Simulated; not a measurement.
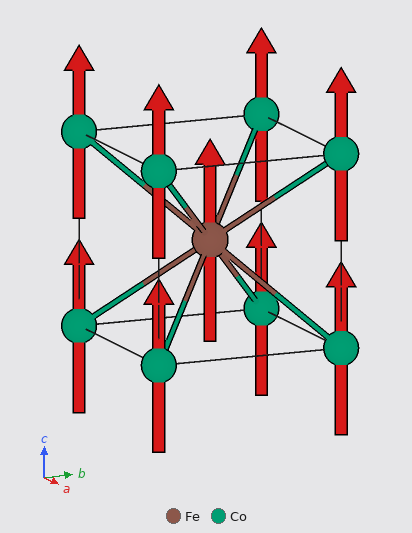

Crystal structure, ball-and-stick style, seen slightly off an axis. Atoms at the boundary of the simulation cell (the box) are drawn once for each face, edge or corner they touch. Arrows are the site magnetic moments above 0.25 μB; longer means larger, and red and blue are up and down (without spin-orbit coupling the axis itself is arbitrary).

This is the state reached for FeCo. Electronic-structure method: DFT PBE, scalar-relativistic, plane waves, PAW. Parameters: a basis cut at 420 eV, k-mesh 14×14×14, Gaussian smearing of 0.1 eV, collinear spins.

> Describe the spin arrangement.

Ferromagnetic (within this cell). Site moments: 1 Fe +2.8 μB and 1 Co +1.8 μB. The net spin moment of the whole cell is 4.5 μB.

Starting structure: a structure as deposited in the Crystallography Open Database. Earlier steps of the study may have refined or changed the cell and positions. It was the input of a calculation with the program.

Timing: a run of the PBE single point behind this (2 atoms in its input) took 12 s of wall time on one thread of Arm Neoverse V1. Launch command: `dft run input.yaml --threads 1 --pin off --max-ram 2560MiB --backend cpu --events-out ev --progress --plain --runs-dir out`. The host was shared, and the program was a development build.
